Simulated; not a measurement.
# Be_Si (−2) in a 72-atom cell of SiO2 (P3_121), part 2 of 2

Wanted: the geometry of Be_Si at charge −2 in SiO2 (P3_121), and the states that it brings. We take a cell of 72 host atoms with 1 Si taken out and 1 Be put in.

Plane-wave PAW DFT, r2SCAN; relaxation and single points of a defect supercell at fixed charge in a uniform background.

So far: The starting structure; Geometry, r2SCAN.

**2. Geometry, r2SCAN (continued)**

Level of this step: plane-wave PAW DFT, r2SCAN; relaxation of all atoms of a defect supercell at fixed charge in a uniform background; PAW set soft_1.

Relaxation path:

| step | energy less that of the first step (eV) | largest force component (eV/Å) |
| --- | --- | --- |
| 1 | 0.0000 | 6.1664 |
| 2 | -2.8232 | 3.8446 |
| 3 | -4.5927 | 1.1058 |
| 4 | -4.8195 | 0.4860 |
| 5 | -4.8456 | 0.0789 |
| 6 | -4.8495 | 0.0330 |
| 7 | -4.8542 | 0.0320 |
| 8 | -4.8551 | 0.0115 |

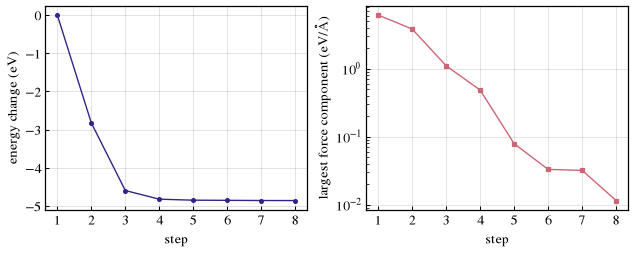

Energy and largest force along the relaxation.

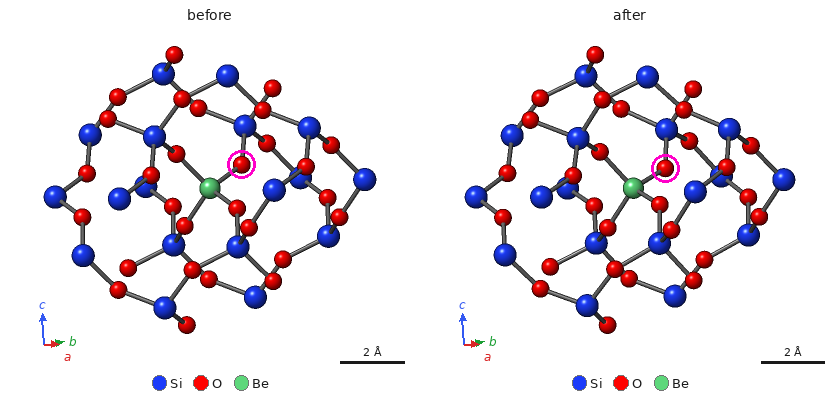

Before and after: the atoms that start within 5 Å of the centre. O14, which moves most, is ringed if it is among them.

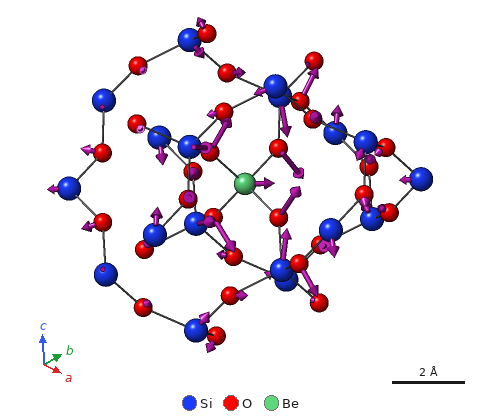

Displacements in the relaxation from the typed sites near the centre, exaggerated, the mean shift taken out; the longest in the cell stands for 0.15 Å.

The atoms that moved most (Å, from the sites as typed, ahead of the random displacement, the mean shift of all atoms taken out):

| atom | dx | dy | dz | length |
| --- | --- | --- | --- | --- |
| O14 | -0.030 | 0.093 | -0.117 | 0.152 |
| O9 | 0.095 | 0.019 | 0.117 | 0.152 |
| Si12 | -0.091 | 0.110 | -0.050 | 0.151 |
| Si2 | 0.139 | -0.023 | 0.050 | 0.150 |
| O16 | -0.068 | 0.106 | 0.067 | 0.143 |
| O4 | 0.125 | -0.004 | -0.068 | 0.142 |
| Si30 | 0.044 | -0.006 | -0.098 | 0.107 |
| Si38 | -0.027 | 0.034 | 0.098 | 0.107 |

The largest force component ends at 0.0115 eV/Å, within the tolerance of 0.02 eV/Å. The energy fell by 4.86 eV, counted from the randomly displaced start.

Neighbours of Be10 at the end:

| atom | distance (Å) |
| --- | --- |
| O9 | 1.622 |
| O14 | 1.622 |
| O4 | 1.633 |
| O16 | 1.633 |
| Si12 | 2.957 |
| Si2 | 2.957 |
| Si30 | 2.959 |
| Si38 | 2.959 |

**3. Single point**

Defect states can disperse in a cell of this size, so the energy is taken again at a 2×2×2 shifted mesh, on the relaxed structure. This run also reports how far each state near the gap is spread.

The sampling is now a 2×2×2 shifted mesh.

Input file qm2.point/input.yaml:

```yaml
crystal:
  checkpoint: "../qm2.relax.run"
  host: checkpoint
total_charge: -2
basis:
  ecutwfc: 500
  xc_grid: 2
hamiltonian:
  xc: r2scan
  pseudopotentials: { kind: paw, paw: { folder: soft_1 } }
kpoints:
  mp_grid: { grid: [2, 2, 2], shift: [0.5, 0.5, 0.5] }
scf:
  occupations: { method: fermi_dirac, width: 0.01 }
  max_iter: 100
output:
  forces: true
  eigenvalues: true
  charged_corrections:
    epsilon: [2.49, 2.49, 2.52]
    static_epsilon: [4.64, 4.64, 4.86]
    defect_position: [0.265514, 0.265514, 0.5]
  eigenstates: { localisation: true }
  populations: true
  band_densities: [{ bands: [v1, v1] }, { bands: [c1, c1] }]
  write_density: true
  write_potential: true
  volumetric_format: npy
  elf: true
checkpoint:
  read: "../qm2.relax.run"
  write: "../qm2.point.run"
  compress: false
  write_wavefunctions: false
  write_every: 100000
```

Run with:

```
> dft run input.yaml --threads 4 --pin off --max-ram 15073MiB --backend cpu --events-out ev --progress --plain --runs-dir out
```

Numbers of over 12 decimals in the logs are rounded to 6 here.

What it wrote:

```text
[...]
crystal.checkpoint: the structure is that of <dir>, a `relax` run, at its step 8: its result, under r2scan at a charge of -2 e; 72 atoms read, 0 with a starting moment; crystal.structure_sha256 for this input is
[...]
Crystal: 72 atoms, lattice volume = 908.797 Å³
Basis set: ecut = 500 eV, 23025 PW (Γ), exchange–correlation on 144×144×160 points (8 copies of the dense FFT grid, shifted against one another)
Bands: 264, of which v1, the nominal top of the filled ones, is band 192 counted from 1 (191 counted from 0)
Symmetry: 1 space group operations
[...]
k-points: 4 of 8 (time reversal used)
[...]
Stability of the state it starts from, as read at its close in the unpolarized treatment: not read negative (Ritz values of 1 − χ₀K, real part plus size of imaginary part, from 0.93 to 0.96, by its mixing steps under no symmetry)
[...]
SCF iter   4: F=-42163.770118 eV  HF=-42163.770118 eV  |F-HF|=7.77e-9  |Δ(HF+E_count)|=   1.04e-7  Δρ=1.94e-6  dr2=3.25e-8  dr2_τ=1.43e-9  ethr=2.60e-11  ⟨swp⟩=11.8  Hψ=8533  notcnv=0
SCF 1 converged in 4 iterations: F = -42163.770118 eV  dr2 = 3.25e-8
[...]
SCF converged after 4 iterations
Free energy (F): -42163.770118 eV
[...]
Internal energy: -42163.770118 eV  (E = F + TS)
E sigma→0 (E₀):  -42163.770118 eV
Fermi energy:    6.173298 eV
[...]
--- Forces (eV/Å), atoms counted from 1 ---
  atom   1  Si     0.00060860     0.00082659     0.00044345
  atom   2  Si    -0.00788035    -0.00490563     0.00289650
  [... 1 atom left out ...]
  atom   4  O      0.00541799    -0.00528596    -0.00462237
  [... 4 atoms left out ...]
  atom   9  O      0.00279123     0.00201803    -0.00022035
  atom  10  Be     0.00552325     0.01095085     0.00093372
  [... 1 atom left out ...]
  atom  12  Si     0.00173977    -0.00974721    -0.00250331
  [... 1 atom left out ...]
  atom  14  O     -0.00057445     0.00227260    -0.00067409
  [... 1 atom left out ...]
  atom  16  O     -0.00671631     0.00132504     0.00409662
  [... 13 atoms left out ...]
  atom  30  Si    -0.00188590    -0.00484686    -0.00024790
  [... 7 atoms left out ...]
  atom  38  Si    -0.00423058    -0.00407807     0.00045817
  [... 6 atoms left out ...]
  atom  45  O     -0.00281662     0.00176604     0.00080984
  [... 27 atoms left out ...]
  max |Σ_I F_I| component: 1.56e-3 eV/Å
[...]
F Makov-Payne    = n/a  (the rows are of the electrons' constant alone; dft place-levels tells what screens the charge)
[...]
--- Band table (eV) ---
[...]
[... further k-points left out ...]
--- Löwdin populations: 72 sites ---
  site symbol       q [e]
     0     Si      2.2096
     1     Si      2.2673
  [... 1 atom left out ...]
     3      O      6.9890
  [... 4 atoms left out ...]
     8      O      6.9904
     9     Be      0.3898
  [... 1 atom left out ...]
    11     Si      2.2673
  [... 1 atom left out ...]
    13      O      6.9903
  [... 1 atom left out ...]
    15      O      6.9889
  [... 13 atoms left out ...]
    29     Si      2.2678
  [... 7 atoms left out ...]
    37     Si      2.2678
  [... 6 atoms left out ...]
    44      O      6.8018
  [... 27 atoms left out ...]
  spilling = 0.013845 (of n_electrons = 384.000000)
--- Band densities, each state counted as filled ---
  window                                       electrons  max residual (eV)  cut levels
  bands: [v1, v1]                               2.000000             3.0e-9           0
  bands: [c1, c1]                               2.000000             7.7e-5           0
```

Run time: 1.8 min. Hardware: 4 threads of Arm Neoverse V1, shared host; peak memory 5.4 GiB; 7 min of CPU time.

Under r2SCAN at a 2×2×2 shifted mesh the largest force component on this structure is 0.01 eV/Å.

States next to the filling edge at the first k-point, on the run's own zero (eigenstates.tsv). The participation number counts the atoms that a state is spread over, of 72; bands count from 0.

| spin | band | energy (eV) | occupation | participation | largest share on | share |
| --- | --- | --- | --- | --- | --- | --- |
| both | 186 | 2.590 | 2.00 | 6.7 | O16 | 0.20 |
| both | 187 | 2.699 | 2.00 | 5.6 | O9 | 0.28 |
| both | 188 | 3.029 | 2.00 | 6.1 | O14 | 0.22 |
| both | 189 | 3.270 | 2.00 | 5.5 | O14 | 0.26 |
| both | 190 | 3.319 | 2.00 | 5.8 | O9 | 0.22 |
| both | 191 | 3.531 | 2.00 | 5.1 | O16 | 0.28 |
| both | 192 | 9.224 | 0.00 | 61.1 | O61 | 0.03 |
| both | 193 | 9.924 | 0.00 | 52.0 | O54 | 0.04 |
| both | 194 | 9.978 | 0.00 | 48.2 | O18 | 0.04 |
| both | 195 | 10.190 | 0.00 | 53.7 | O67 | 0.04 |
| both | 196 | 10.689 | 0.00 | 53.3 | O27 | 0.04 |

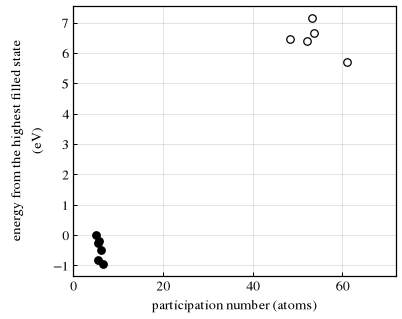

States next to the filling edge at the first k-point: energy against spread. Filled marks are occupied, open marks empty.

Under r2SCAN at the first k-point of a 2×2×2 shifted mesh, the highest filled state is spread over 5 of 72 atoms, and the lowest empty one, 5.69 eV above it, is spread over 61 of 72 atoms.

Valence electrons by atom (Löwdin), nearest atoms first, with the excess over far atoms of the same element, which can also hold differences between inequivalent host sites (the log counts sites from 0):

| atom | distance from the centre (Å) | electrons | excess |
| --- | --- | --- | --- |
| Be10 | 0.07 | 0.390 | - |
| O4 | 1.59 | 6.989 | 0.188 |
| O16 | 1.60 | 6.989 | 0.187 |
| O9 | 1.66 | 6.990 | 0.189 |
| O14 | 1.66 | 6.990 | 0.189 |
| Si2 | 2.92 | 2.267 | 0.055 |
| Si12 | 2.93 | 2.267 | 0.055 |
| Si38 | 2.98 | 2.268 | 0.055 |

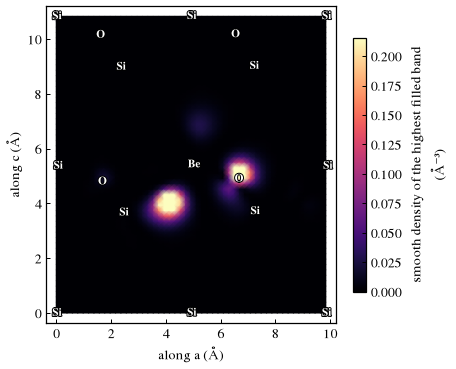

Smooth density of the highest filled band in the ac plane at fractional y = 0.266, through the centre, with atoms of Si and O and Be within 0.45 Å of it.

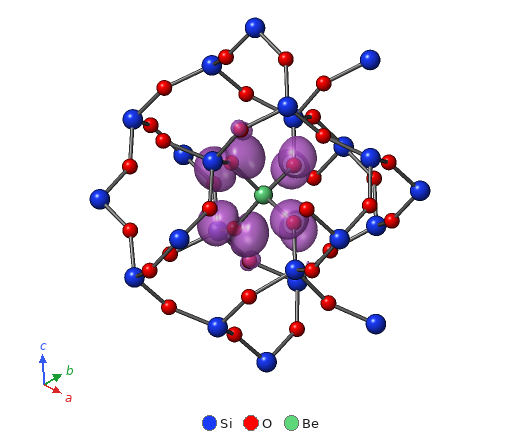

Surface of smooth density of the highest filled band = 0.04 Å⁻³, which holds about 70 % of the integral of its size. Atoms within 5.5 Å of the centre are drawn.

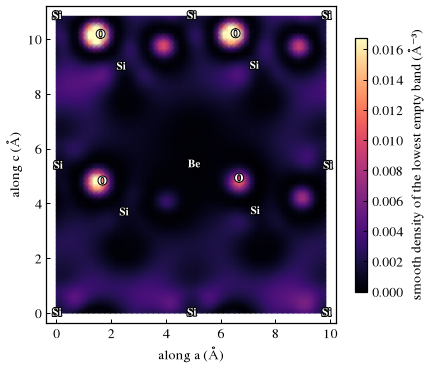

Smooth density of the lowest empty band in the ac plane at fractional y = 0.266, through the centre, with atoms of Si and O and Be within 0.45 Å of it.

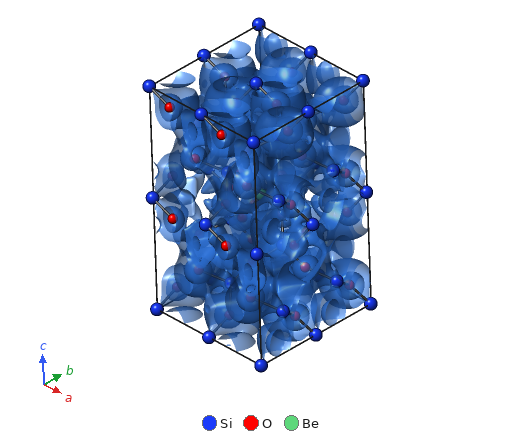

Surface of smooth density of the lowest empty band = 0.0021 Å⁻³, which holds about 70 % of the integral of its size. Bonds to atoms that aren't drawn are left out.

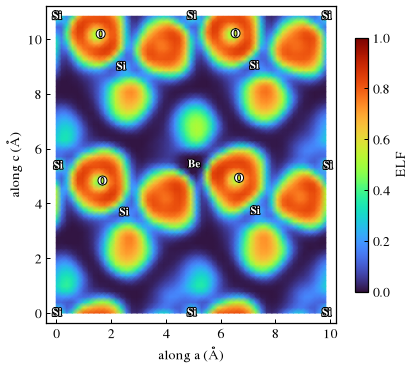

ELF in the ac plane at fractional y = 0.266, through the centre, with atoms of Si and O and Be within 0.45 Å of it. It is the smooth field of the valence electrons, not physical close to the nuclei.

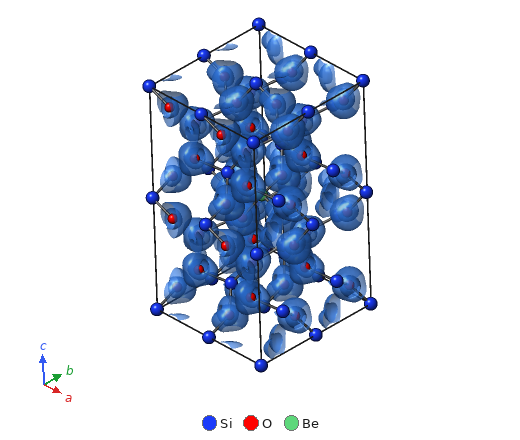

Surface of ELF = 0.79. Bonds to atoms that aren't drawn are left out.

From the caveats of place-levels on the r2SCAN run of this state at a 2×2×2 shifted mesh, each cut to its opening words:

- charge −2: it parts from the run at its places by a charge that spreads by about 2.3 Å along one vector (1.9 Å or more is wide), by its potential at epsilon [2.49, 2.49, [...]
- charge −2: its alignment with the host at atomic sites is doubtful: the mean over the far sites moves by -0.0966 eV from their farther parts to their nearer, more than [...]
- charge −2: its displacements don't fall off away from the defect: farther atoms stand 0.038 Å off the host's places

**4. Summary of results**

| Property | Result |
| --- | --- |
| charge | −2 |
| total moment | none, the run has no spin polarisation |
| energy gained in the first finished relaxation of this state as set up | 4.86 eV, from the randomly displaced start |
| largest displacement from the ideal sites | 0.15 Å |
| neighbours of Be10 | O 1.62, O 1.62, O 1.63, O 1.63, Si 2.96, Si 2.96, Si 2.96, Si 2.96 Å |
| move of Be10 off its site | 0.07 Å |
| highest filled state at the first k-point | spread over 5 of 72 atoms |
| lowest empty state at the first k-point | 5.69 eV above it, spread over 61 of 72 atoms |

In words: At charge −2 the cell relaxes by 4.86 eV from its start (a figure that depends in part on that start) in its first finished relaxation; after the last one (r2SCAN) atoms stand up to 0.15 Å from the ideal sites; at the first k-point the highest filled state is spread over 5 of 72 atoms and the lowest empty one lies 5.69 eV above it. place-levels (r2SCAN) holds charge −2 at 0 μB, and puts (−1/−2) at 2.65 eV above the valence top, with a gap of 6.60 eV. The energy fell by 4.855 eV from the randomly displaced start; against the sites as typed, O14 ends farthest off, by 0.15 Å, once the mean shift is taken out. Against a neutral run at the same places, place-levels reads the difference in charge as wide (2.29 Å where it is widest against the cell, wide from 1.88 Å); the carrier so read can be that of either run. What this leaves open: r2SCAN makes the gap too small and tends to spread out bound carriers.

[Logs are printed without paths, hosts, clocks, repeated set-up lines and the standing remarks that a program may print on its own settings, such as how far it seeks lower states.]

[Hosts, paths, dates, database ids (printed as entryN), source tags and the programs' standing remarks are cut or masked in the printed files.]

[A defect's name tells the site on which it was built; relaxed atoms can leave that site.]

[For some hosts the program warned that the k-mesh of the response run may be too coarse for force constants and the static dielectric constant; such warnings are not shown here.]
